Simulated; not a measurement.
The crystal is GeSe (Pnma).

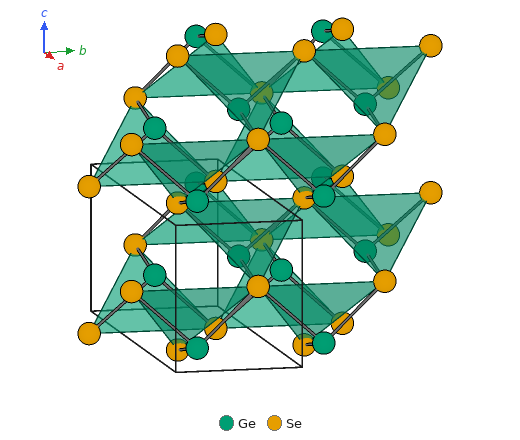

The structure (germanium teal, selenium orange). 1×2×2 cells are drawn. Some periodic images of atoms are drawn too.

The database entry behind the starting cell differs from later determinations by our own check (about 0.3 % short), so it need not match the best structure at ambient conditions.

```xyz
8
Lattice="10.7900 0.0000 0.0000 0.0000 3.8200 0.0000 0.0000 0.0000 4.3800" Properties=species:S:1:pos:R:3 pbc="T T T"
Ge    1.3056    2.8650    3.9157
Ge    6.7006    2.8650    2.6543
Ge    4.0894    0.9550    1.7257
Ge    9.4844    0.9550    0.4643
Se    9.1931    2.8650    2.1769
Se    3.7981    2.8650    0.0131
Se    6.9919    0.9550    4.3669
Se    1.5969    0.9550    2.2031
```

The cell and positions come from the Crystallography Open Database and are kept as given unless a step says otherwise.

Gaps computed with an electronic-structure code without a self-energy: PBE 0.64 eV.

What gap should G0W0 on PBE give (2×4×4 mesh, 2130 empty bands, screening to 300 eV, hard PAW files)?

About 1.10 eV: on its mesh the run moves the gap from 0.73 eV by +0.47 eV, and the mesh misses the edges by 0.10 eV. Bands and cutoff are finite, so the gap is not at the basis limit. The miss can reach some tenths of an eV and take either sign; the mesh is an error of its own. The 2×4×4 mesh is coarse for this cell (its supercell is 15 Å along the shortest edge). The RPA ε∞ on it, from the PBE start, is 13.16, 14.10 and 21.60; such meshes misread the long-range screening, most where the gap is narrow. The many-body steps are scalar-relativistic: spin-orbit coupling is not in them.

Measured cost of the runs behind these results (PBE, GeSe, 8 atoms), all on 1 × NVIDIA H100 80GB HBM3 (shared by up to 3 runs) with 3 threads of AMD EPYC 7R13 (Zen 3), shared host:

| run | k-mesh | cutoff | empty bands | screening cutoff | frequencies | wall time |
| --- | --- | --- | --- | --- | --- | --- |
| SCF and bands | 2×6×6 | 420 eV | – | – | – | 4.6 s |
| G0W0 | 2×4×4 | 820 eV | 2130 | 300 eV | contour deformation | 6.6 min |

[Paths, hosts, dates, memory and timing lines, banners, echoed tables and standing remarks are left out of the program output.]

[Logs are printed without paths, hosts, clocks, repeated set-up lines and the standing remarks that a program may print on its own settings, such as how far it seeks lower states.]

[Runs of the session that timed out or met a known fault of the program may be left out.]

[Cells called generated may have been cut or substituted from an entry of the Crystallography Open Database or the Materials Project.]

[Hosts, paths, dates, database ids (printed as entryN), source tags and the programs' standing remarks are cut or masked in the printed files.]
